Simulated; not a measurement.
# LiAg: projected density of states

LiAg (space group I4₁/amd, No. 141), with a = 4.656 Å and c = 6.053 Å. An LDA calculation by the program (a plane-wave cutoff of 420 eV and 10 × 10 × 10 k-points); the density of states was taken on 14 × 14 × 14 k-points. Zero is the Fermi level. Much of the empty weight without a curve is what the projection leaves unassigned; the run counts them as Ag 5p and Li 2p, though other empty shells have a part in them.

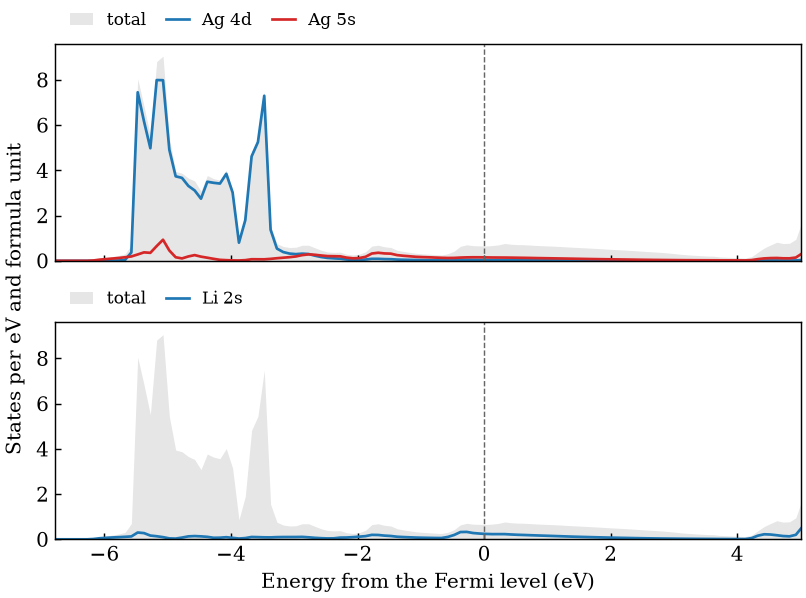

At the Fermi level the density of states is 0.66 states per eV and formula unit, a mix of Li 2s (37 %) and Ag 5s (22 %). From the Fermi level filled states run without a break down to −6.2 eV; the lowest 1 eV of this range is mostly Ag 4d (87 %). Between −6.2 and −0.1 eV lie 9.9 filled Ag 4d states per atom, on average at −4.5 eV.

The structure is taken as given: this run doesn't tell whether it is the form that the compound takes at room conditions.

The run (SCF, states at listed k-points, bands and DOS, LDA, LiAg, 4 atoms, k-mesh 10×10×10, cutoff 420 eV, dense mesh 14×14×14) took 9 s on 4 threads of Intel Xeon Platinum 8259CL at 2.50GHz (Skylake/Cascade Lake), shared host.
